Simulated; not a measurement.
# Phonons of ZnS

ZnS (space group F4̄3m, No. 216), with a = 5.389 Å. The phonons were computed with r²SCAN from displaced atoms in supercells that cover a 6 × 6 × 6 mesh of wavevectors, at the computed lattice constants. The density of states is smoothed a little.

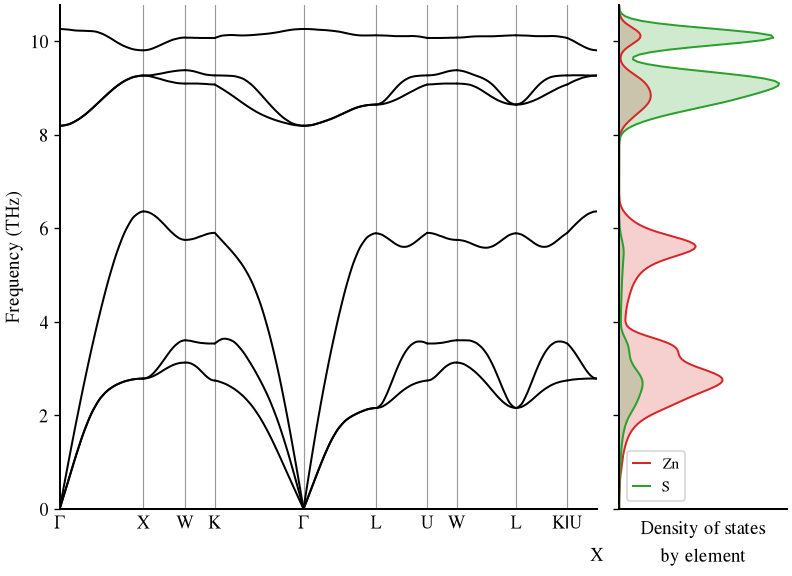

With two atoms in the primitive cell there are six branches, three of them acoustic. On the lines shown the spectrum ends at 10.26 THz, at Γ. A gap from 6.36 to 8.19 THz parts the acoustic from the optical branches. Zn has most of the kinetic energy under the gap (about 85 %), S over it (about 85 %). Half of the modes lie below 6.36 THz. The slopes of the acoustic branches next to Γ give speeds of sound towards X of 3.2 km/s for the two transverse waves and 5.2 km/s for the longitudinal one. With these modes the heat capacity at 300 K is 90 % of the Dulong–Petit value. The LO–TO splitting is included. It puts the highest mode at Γ, approached from X, at 10.26 THz; without it all modes there would lie at 8.19 THz or below.

Measured cost: 3.4 min on 1 × NVIDIA GB200 with 18 threads of Arm Neoverse V2, shared host (finite-displacement phonons and thermal conductivity, r2SCAN, ZnS, 2 atoms in the unit cell, k-mesh 6×6×6, cutoff 500 eV, q-mesh 6×6×6, third-order supercell 3×3×3, dense mesh 19×19×19).
